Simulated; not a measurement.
**Ga₂₄CuSb₂₄: single-point calculation (part 1 of 2)**

- system: Ga₂₄CuSb₂₄ (defect cell, 49 atoms in the cell)
- method: DFT PBE, scalar-relativistic, plane waves, PAW, spin-polarised

The structure derives from a Materials Project entry.

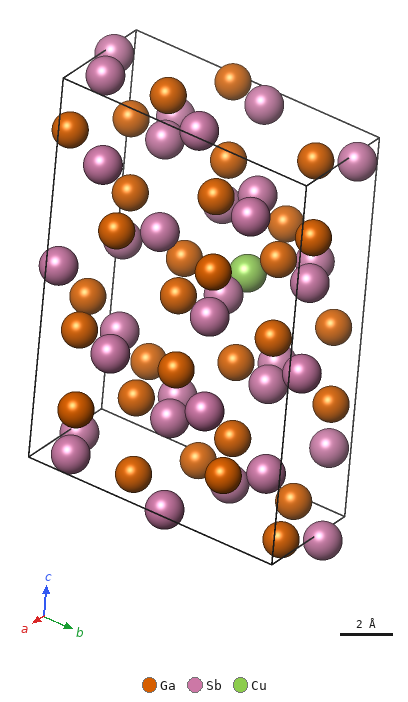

*The structure as given in the input (spheres-only view of the cell of the calculation, seen slightly off an axis). An atom can appear more than once, as a periodic image.*

## The input
```yaml
crystal:
  lattice:
    - [6.480779, -3.741679, 7.132965]
    - [-6.480779, 3.741679, 7.132965]
    - [-6.480779, -11.225038, -7.132964]
  atoms:
    - { symbol: Ga, position: [0.0792692536, 0.4227273559, -0.0065863125] }
    - { symbol: Ga, position: [0.5767515255, 0.9127961689, -0.0124779786] }
    - { symbol: Ga, position: [0.7508804071, 0.5793342801, 0.8203604558] }
    - { symbol: Ga, position: [0.2295660342, 0.0742662426, 0.8159363944] }
    - { symbol: Ga, position: [0.4169668583, 0.7579993877, 0.6628025118] }
    - { symbol: Ga, position: [0.9023517486, 0.2398838411, 0.6527663397] }
    - { symbol: Ga, position: [0.0820971176, 0.9100282126, 0.4842769909] }
    - { symbol: Ga, position: [0.548097719, 0.4111911529, 0.4851234016] }
    - { symbol: Ga, position: [0.7431459355, 0.0856182199, 0.3268322446] }
    - { symbol: Ga, position: [0.2417374872, 0.5800319913, 0.3177953184] }
    - { symbol: Ga, position: [0.4201738897, 0.2473477239, 0.1526737559] }
    - { symbol: Ga, position: [0.8999481449, 0.7488337944, 0.1513230546] }
    - { symbol: Ga, position: [0.1867857783, 0.8434692259, 0.0192703143] }
    - { symbol: Ga, position: [0.6743644719, 0.3329416176, 0.0074694285] }
    - { symbol: Ga, position: [0.8471197726, 0.0047667354, 0.8452236558] }
    - { symbol: Ga, position: [0.3460014185, 0.5058442322, 0.8440974798] }
    - { symbol: Ga, position: [0.5177865725, 0.1757754297, 0.6859408436] }
    - { symbol: Ga, position: [-0.0040105257, 0.6616237925, 0.6756941753] }
    - { symbol: Ga, position: [0.1741181054, 0.3202145371, 0.510244983], spin: 0.2 }
    - { symbol: Ga, position: [0.6755591986, 0.8358756757, 0.5101668876] }
    - { symbol: Ga, position: [0.8549793564, 0.5122725496, 0.3572786735] }
    - { symbol: Ga, position: [0.3421116015, -0.001961965, 0.3395068072] }
    - { symbol: Ga, position: [0.5139240775, 0.6683605575, 0.177104089] }
    - { symbol: Ga, position: [0.0127456231, 0.1736151198, 0.1754876755] }
    - { symbol: Sb, position: [0.2811404528, 0.6092399371, 0.0111924617] }
    - { symbol: Sb, position: [0.7773413856, 0.105337664, 0.0085660753] }
    - { symbol: Sb, position: [0.9536906394, 0.7780811826, 0.8498964359] }
    - { symbol: Sb, position: [0.4353798941, 0.2715481721, 0.8431808979] }
    - { symbol: Sb, position: [0.6170040252, 0.9446067395, 0.6791648494] }
    - { symbol: Sb, position: [0.1063774875, 0.4326054423, 0.6767413591], spin: 0.2 }
    - { symbol: Sb, position: [0.2893179733, 0.1007620147, 0.5121984958] }
    - { symbol: Sb, position: [0.7587497471, 0.5995905719, 0.5098856303] }
    - { symbol: Sb, position: [0.9445731304, 0.2707838165, 0.3425646164], spin: 0.2 }
    - { symbol: Sb, position: [0.4442984882, 0.7706579417, 0.3406847102] }
    - { symbol: Sb, position: [0.6242997585, 0.4433007483, 0.1802397191] }
    - { symbol: Sb, position: [0.1055387076, 0.9421845173, 0.1778549041] }
    - { symbol: Sb, position: [0.3489138285, 0.0161082972, -0.0143760165] }
    - { symbol: Sb, position: [0.8448512454, 0.5142658989, -0.012587557] }
    - { symbol: Sb, position: [0.0117718778, 0.1912542853, 0.8268327524] }
    - { symbol: Sb, position: [0.5224730059, 0.6810354884, 0.8233333806] }
    - { symbol: Sb, position: [0.6779493383, 0.3502599382, 0.6524672726] }
    - { symbol: Sb, position: [0.1742779216, 0.8369140266, 0.6487554841] }
    - { symbol: Sb, position: [0.323836243, 0.5288063107, 0.4922422004], spin: 0.2 }
    - { symbol: Sb, position: [0.8528156519, 0.0096938816, 0.488585215] }
    - { symbol: Sb, position: [0.0122515115, 0.6821926641, 0.3158997958] }
    - { symbol: Sb, position: [0.5104616387, 0.1819851112, 0.3209125454] }
    - { symbol: Sb, position: [0.6765229154, 0.8567671128, 0.1581005119] }
    - { symbol: Sb, position: [0.1902550192, 0.3479433532, 0.1553637476] }
    - { symbol: Cu, position: [0.0739546497, 0.5479326209, 0.5231482742], spin: 0.2 }
magnetization:
  spin_polarized: true
basis:
  ecutwfc: 420
  fft_grid_basis: typed
kpoints:
  mp_grid: { grid: [1, 1, 1] }
hamiltonian:
  xc: pbe
  pseudopotentials: { kind: paw }
scf:
  occupations: { method: gaussian, width: 0.05 }
output:
  forces: true
  stress: false
  eigenvalues: true
  bader: true
  write_density: true
  volumetric_format: npy
  populations: true
```

Hardware: 8 threads of Arm Neoverse V2, 24 GiB of memory available, shared host.

Launched with:
```bash
dft run input.yaml --threads 8 --pin off --max-ram 16384MiB --backend cpu --events-out ev --progress --plain --runs-dir out
```

## The program's output
```
Engine: dft, aarch64-unknown-linux-gnu
Pseudopotentials: kind: paw
Pseudopotential: Ga, paw, valence charge 13, recommended cutoff 420 eV (normal), Ga.paw
Pseudopotential: Sb, paw, valence charge 15, recommended cutoff 420 eV (normal), Sb.paw
Pseudopotential: Cu, paw, valence charge 19, recommended cutoff 420 eV (normal), Cu.paw
Functional definition: PBE
  parameter kappa = 0.804
  parameter beta = 0.06672455060314922
  exchange = pbe_x(kappa = kappa, mu = beta*pi^2/3)
  correlation = pbe_c(beta = beta)
Crystal: 49 atoms, lattice volume = 1383.738 Å³
Basis set: ecut = 420 eV, 27057 PW (Γ), exchange–correlation on 144×144×200 points (8 copies of the dense FFT grid, shifted against one another)
Bands: 416, of which v1, the nominal top of the filled ones, is band 346 counted from 1 (345 counted from 0)
Symmetry: 1 space group operations
Space group: P1 (ITA 1), of the structure as read, at distance tolerance 1.1e-4 Å
Magnetic group: BNS 1.1 (UNI 1), of the structure as read, at distance tolerance 1.1e-4 Å
k-points: 1
Non-local potential: Ga, projectors of the file, l = 0: 2, l = 1: 2, l = 2: 3, l = 3: 1
Non-local potential: Sb, projectors of the file, l = 0: 2, l = 1: 2, l = 2: 2, l = 3: 2
Non-local potential: Cu, projectors of the file, l = 0: 3, l = 1: 2, l = 2: 3, l = 3: 1
PAW form: soft (Blöchl's): semilocal exchange-correlation on the pseudo side does not see the compensation charge
PAW one-centre angular grid: Ga, 590 points (default); XC on 64 Gauss nodes
PAW one-centre angular grid: Sb, 590 points (default); XC on 64 Gauss nodes
PAW one-centre angular grid: Cu, 590 points (default); XC on 64 Gauss nodes
Initial density: superposition of atomic densities (chi_scale 0.1, normalization cell)
Starting moments: Σ|m| = 1 μB on 5 of 49 sites
Initial wavefunctions: pseudopotential atomic-orbital guess
Functional: x = pbe(κ = 0.804, μ = 0.2195149727645171), c = pbe(β = 0.06672455060314922)
iter 1 solved again at ethr=2.82e-3 eV; its pass at ethr=3.10e-3 eV (dr2=1.95e1 eV) is discarded
SCF iter   1: F=—  HF=-253052.161312 eV  |F-HF|=—  |Δ(HF+E_count)|=         —  Δρ=2.14e-2 (↑2.14e-2 ↓1.97e-2)  dr2=1.96e1  dr2_m=1.89e-1  M=0.288 μB ∫|m|=0.373 μB  β_m=0.30  ethr=2.82e-3  ⟨swp⟩=2.5  Hψ=4004  notcnv=0
preconditioner: auto → Kerker (q_TF=auto, 2.430 Å⁻¹)  [metal: Δε(μ)=0.026 eV  Ē_g=13.202 eV  σ=0.050 eV  W_gap=0.29  n_scr=318 (ndim 8)  ℏωp=21.0 eV  f_vac=0.021  D(μ)=21.08/eV (n_scr^D=102)]
spin=Collinear: Kerker preconditioning applied to the charge; magnetization (m = ρ↑ − ρ↓) channel mixes plain (no charge-response kernel on spin).
SCF iter   2: F=—  HF=-253051.308934 eV  |F-HF|=—  |Δ(HF+E_count)|=   8.52e-1  Δρ=1.34e-2 (↑1.12e-2 ↓1.34e-2)  dr2=6.30e0  dr2_m=1.40e-1  M=0.119 μB ∫|m|=0.166 μB  β_m=0.30  ethr=2.82e-3  ⟨swp⟩=3.0  Hψ=1674  notcnv=0
SCF iter   3: F=—  HF=-253050.659252 eV  |F-HF|=—  |Δ(HF+E_count)|=   6.50e-1  Δρ=8.97e-3 (↑8.97e-3 ↓8.32e-3)  dr2=3.72e0  dr2_m=6.69e-2  M=0.121 μB ∫|m|=0.167 μB  β_m=0.30  ethr=9.12e-4  ⟨swp⟩=2.0  Hψ=1662  notcnv=0  defer=126
SCF iter   4: F=—  HF=-253050.329273 eV  |F-HF|=—  |Δ(HF+E_count)|=   3.30e-1  Δρ=3.67e-3 (↑3.67e-3 ↓2.52e-3)  dr2=4.80e-1  dr2_m=3.55e-2  M=0.103 μB ∫|m|=0.141 μB  β_m=0.30  ethr=5.39e-4  ⟨swp⟩=2.0  Hψ=1070  notcnv=0  defer=128
SCF iter   5: F=—  HF=-253050.309152 eV  |F-HF|=—  |Δ(HF+E_count)|=   2.01e-2  Δρ=4.33e-3 (↑2.83e-3 ↓4.33e-3)  dr2=6.32e-1  dr2_m=1.96e-2  M=0.085 μB ∫|m|=0.116 μB  β_m=0.30  ethr=6.95e-5  ⟨swp⟩=4.0  Hψ=1426  notcnv=0  defer=128
SCF iter   6: F=—  HF=-253050.282600 eV  |F-HF|=—  |Δ(HF+E_count)|=   2.66e-2  Δρ=1.42e-3 (↑1.05e-3 ↓1.42e-3)  dr2=6.09e-2  dr2_m=9.96e-3  M=0.077 μB ∫|m|=0.105 μB  β_m=0.30  ethr=6.95e-5  ⟨swp⟩=2.0  Hψ=1662  notcnv=0  defer=128
SCF iter   7: F=—  HF=-253050.298120 eV  |F-HF|=—  |Δ(HF+E_count)|=   1.55e-2  Δρ=1.60e-3 (↑1.60e-3 ↓8.50e-4)  dr2=4.11e-2  dr2_m=5.11e-3  M=0.070 μB ∫|m|=0.094 μB  β_m=0.30  ethr=8.82e-6  ⟨swp⟩=2.0  Hψ=1406  notcnv=0  defer=128
SCF iter   8: F=—  HF=-253050.311759 eV  |F-HF|=—  |Δ(HF+E_count)|=   1.36e-2  Δρ=8.75e-4 (↑8.75e-4 ↓4.31e-4)  dr2=1.07e-2  dr2_m=2.71e-3  M=0.063 μB ∫|m|=0.084 μB  β_m=0.30  ethr=5.95e-6  ⟨swp⟩=2.0  Hψ=1396  notcnv=0  defer=128
Mixer restart at iter 8: flushing history
spin-set hold released at iteration 8 (site moments contracting): the magnetisation degrees of freedom join the quasi-Newton model from the next iteration; the mixer history was flushed
SCF iter   9: F=—  HF=-253050.313142 eV  |F-HF|=—  |Δ(HF+E_count)|=   1.38e-3  Δρ=6.21e-4 (↑6.21e-4 ↓3.02e-4)  dr2=5.83e-3  dr2_m=1.44e-3  M=0.057 μB ∫|m|=0.076 μB  β_m=0.65  ethr=1.55e-6  ⟨swp⟩=1.0  Hψ=704  notcnv=0  defer=128
SCF iter  10: F=—  HF=-253050.315512 eV  |F-HF|=—  |Δ(HF+E_count)|=   2.37e-3  Δρ=1.57e-4 (↑1.57e-4 ↓1.01e-4)  dr2=9.35e-4  dr2_m=1.69e-5  M=0.036 μB ∫|m|=0.046 μB  β_m=0.57  ethr=8.43e-7  ⟨swp⟩=2.0  Hψ=1396  notcnv=0  defer=128
SCF iter  11: F=—  HF=-253050.315594 eV  |F-HF|=—  |Δ(HF+E_count)|=   8.28e-5  Δρ=1.52e-4 (↑1.25e-4 ↓1.52e-4)  dr2=8.33e-4  dr2_m=5.07e-6  M=0.031 μB ∫|m|=0.040 μB  β_m=0.62  ethr=1.35e-7  ⟨swp⟩=2.0  Hψ=1396  notcnv=0  defer=128
SCF iter  12: F=—  HF=-253050.315787 eV  |F-HF|=—  |Δ(HF+E_count)|=   1.93e-4  Δρ=5.28e-5 (↑4.16e-5 ↓5.28e-5)  dr2=2.13e-4  dr2_m=2.93e-6  M=0.026 μB ∫|m|=0.034 μB  β_m=0.75  ethr=1.20e-7  ⟨swp⟩=2.0  Hψ=1396  notcnv=0  defer=128
SCF iter  13: F=—  HF=-253050.316017 eV  |F-HF|=—  |Δ(HF+E_count)|=   2.29e-4  Δρ=2.86e-5 (↑2.37e-5 ↓2.86e-5)  dr2=7.50e-5  dr2_m=7.68e-7  M=0.017 μB ∫|m|=0.021 μB  β_m=0.75  ethr=3.09e-8  ⟨swp⟩=2.0  Hψ=1396  notcnv=0  defer=128
SCF iter  14: F=—  HF=-253050.316475 eV  |F-HF|=—  |Δ(HF+E_count)|=   4.59e-4  Δρ=1.80e-5 (↑1.42e-5 ↓1.80e-5)  dr2=2.06e-5  dr2_m=2.72e-7  M=0.010 μB ∫|m|=0.012 μB  β_m=0.87  ethr=1.09e-8  ⟨swp⟩=2.0  Hψ=1396  notcnv=0  defer=128
SCF iter  15: F=—  HF=-253050.316490 eV  |F-HF|=—  |Δ(HF+E_count)|=   1.49e-5  Δρ=4.04e-6 (↑4.04e-6 ↓3.83e-6)  dr2=2.08e-6  dr2_m=4.03e-8  M=0.004 μB ∫|m|=0.005 μB  β_m=0.84  ethr=2.98e-9  ⟨swp⟩=2.0  Hψ=1396  notcnv=0  defer=128
SCF iter  16: F=—  HF=-253050.316491 eV  |F-HF|=—  |Δ(HF+E_count)|=   2.29e-7  Δρ=2.17e-6 (↑2.17e-6 ↓2.13e-6)  dr2=4.76e-7  dr2_m=6.24e-9  M=0.002 μB ∫|m|=0.002 μB  β_m=0.92  ethr=3.01e-10  ⟨swp⟩=2.0  Hψ=1391  notcnv=0  defer=128
SCF iter  17: F=—  HF=-253050.316491 eV  |F-HF|=—  |Δ(HF+E_count)|=   1.72e-7  Δρ=1.43e-6 (↑1.32e-6 ↓1.43e-6)  dr2=1.94e-7  dr2_m=2.17e-9  M=0.001 μB ∫|m|=0.001 μB  β_m=0.79  ethr=6.88e-11  ⟨swp⟩=2.0  Hψ=1148  notcnv=0  defer=128
SCF iter  18: F=—  HF=-253050.316491 eV  |F-HF|=—  |Δ(HF+E_count)|=   5.06e-9  Δρ=7.74e-7 (↑7.74e-7 ↓6.27e-7)  dr2=7.79e-8  dr2_m=1.56e-9  M=0.001 μB ∫|m|=0.001 μB  β_m=0.86  ethr=1.45e-11  ⟨swp⟩=11.0  Hψ=3826  notcnv=0
SCF iter  19: F=-253050.316491 eV  HF=-253050.316491 eV  |F-HF|=7.77e-9  |Δ(HF+E_count)|=   2.01e-8  Δρ=3.67e-7 (↑2.84e-7 ↓3.67e-7)  dr2=1.99e-8  dr2_m=2.84e-10  M=0.000 μB ∫|m|=0.000 μB  ethr=1.13e-11  ⟨swp⟩=3.0  Hψ=1941  notcnv=0
SCF 1 converged in 19 iterations: F = -253050.316491 eV  dr2 = 1.99e-8
  greatest PAW one-centre occupation: 1.000 electrons in one spin orbital (limit 2), on the Cu atom at site 48 (counted from 0), in its partial waves of l = 0
```

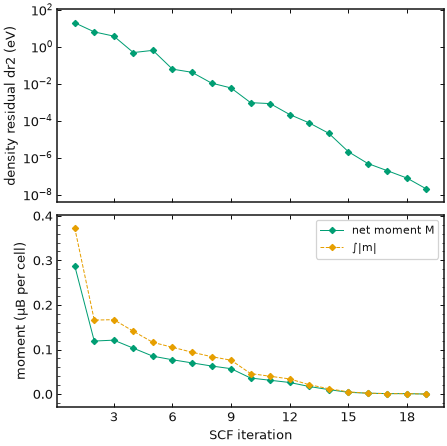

*Convergence of the self-consistent field: density residual dr2 and magnetic moment against the SCF iteration.*

The residual falls almost steadily, with no more than small rises. The net moment goes from 0.3 to 0.0 μB per cell, and ∫|m| falls to zero.

```
iteration 19: the least curvature of the free energy that was read at this close is 0.288 (0.409 in the run's own bands): not negative
WARN: the starting moments were not kept: the SCF closed with an absolute magnetisation of 3.7e-4 μB, where they sum to 1 μB in size (5 sites). That is at most 0.1 of that sum. Measured as dr2_m measures the in/out step, that magnetisation stands 1.2e-9 eV from none, at or under the dr2_threshold of 1.0e-7 eV: it is no larger than a step whose dr2_m would equal this threshold. The system may hold no moment; this SCF shows only that its start led to no more than that. To try another start: raise the starting moments (crystal.atoms[].spin, magnetization.per_species, magnetization.initial_magnetization, or on a non-collinear deck that types none of these the spinor_matrix: blocks that start its atoms; where the total moment is fixed, keep their sum and leave initial_magnetization as it is; typed ones take the place of any that the run laid by itself, positive ones on a crystal's lanthanoids without a Hubbard term where scf.initial_density.shell_occupations: [] is typed) or, if the notice of its spin-set hold's release reads "site moments contracting" or "site moments show no strong build", lengthen the hold (scf.mixing.spin_hold: { on: { confirm: 4 } }). Each may lead to a state that holds a moment. A second SCF, from the converged charge density, with the starting moments and any scf.initial_density.shell_occupations laid on it anew, would have followed, and was not run: the deck does not ask for one (magnetization.retry_lost_moments is false, the default). To let it run, set magnetization.retry_lost_moments: true and run the deck again, where that key's refused combinations let it; where memory then withholds it, that run's warning says so.
SCF converged after 19 iterations
Magnetization: 0.0003 μB (345.5001 up, 345.4999 down)
Absolute magnetization: 0.0004 μB (∫|ρ↑−ρ↓|, with the PAW one-centre terms)
Spin contamination: 0.0000 ħ² per cell (⟨S²⟩ above its minimum at these occupations)
Per-site moments (μB) at R_I (Å): [(1.6015740598460858e-6, 1.0842744933494928), (1.9347987101523036e-6, 1.0840783611137528), (1.3339565216006732e-6, 1.0882177013360737), (2.095209815389058e-6, 1.0860031967909478), (1.361089236751303e-6, 1.088707526180552), (1.8615981671443523e-6, 1.0862501846854198), (1.2593312546077496e-6, 1.0894443358364378), (2.371815027208051e-6, 1.100787679964255), (1.7287986154746256e-6, 1.0862518672808272), (1.6241563221010042e-6, 1.0882928520192228), (1.0123388710714944e-6, 1.091794467089303), (2.1016028315468908e-6, 1.0848936798297866), (6.544414992310926e-6, 1.0867633507283945), (5.347720769244556e-6, 1.0854615051124419), (6.185779786593031e-6, 1.091482749957005), (6.134766236483274e-6, 1.0852832790170268), (6.327019957394739e-6, 1.0849364577150897), (4.492522362683519e-6, 1.0646029685856921), (5.3776816427405544e-6, 1.0690993114586969), (6.157081853539433e-6, 1.0838494763245365), (6.1350775389730185e-6, 1.0839382168284442), (4.9248185597028314e-6, 1.0831745659194092), (6.12848623710666e-6, 1.0920703057139223), (6.075862823060118e-6, 1.0835004766974439), (6.162392680880564e-6, 1.0867633507283945), (5.527625738584732e-6, 1.0854615051124419), (5.771818126465352e-6, 1.0925706092231493), (6.511935492406548e-6, 1.0852832790170268), (6.208183499002646e-6, 1.0849364577150897), (7.798621069551379e-6, 1.10484223116013), (5.352594667328341e-6, 1.0793150446047652), (7.123809790942345e-6, 1.0838494763245365), (7.419172031703804e-6, 1.0955882489963948), (5.134811496351838e-6, 1.0831745659194092), (6.046466974878743e-6, 1.0920703057139223), (6.108089335287315e-6, 1.0835004766974439), (1.578486957109525e-6, 1.0840783611137528), (1.333213896720066e-6, 1.0842744933494928), (1.5629304024385605e-6, 1.0860031967909478), (1.7280137891351426e-6, 1.0882177013360737), (1.731867007285141e-6, 1.0862501846854198), (1.3380177428703187e-6, 1.088707526180552), (1.7853870048766399e-6, 1.0988237764935196), (1.8070006782258147e-6, 1.0894443358364378), (1.735340206717896e-6, 1.0882928520192228), (1.3153751266092775e-6, 1.0862518672808272), (1.4026658937216788e-6, 1.0848936798297866), (1.977403895241599e-6, 1.091794467089303), (3.95061592754726e-6, 1.0646029685856921)]
Free energy (F): -253050.316491 eV
Harris-Foulkes:  -253050.316491 eV  (|F-HF|=7.77e-9)
```

Timing: the run behind this (49 atoms in its input) took 2.6 min (wall time) on 8 threads of Arm Neoverse V2. The machine was shared, so the time is rough. The program was a development build.
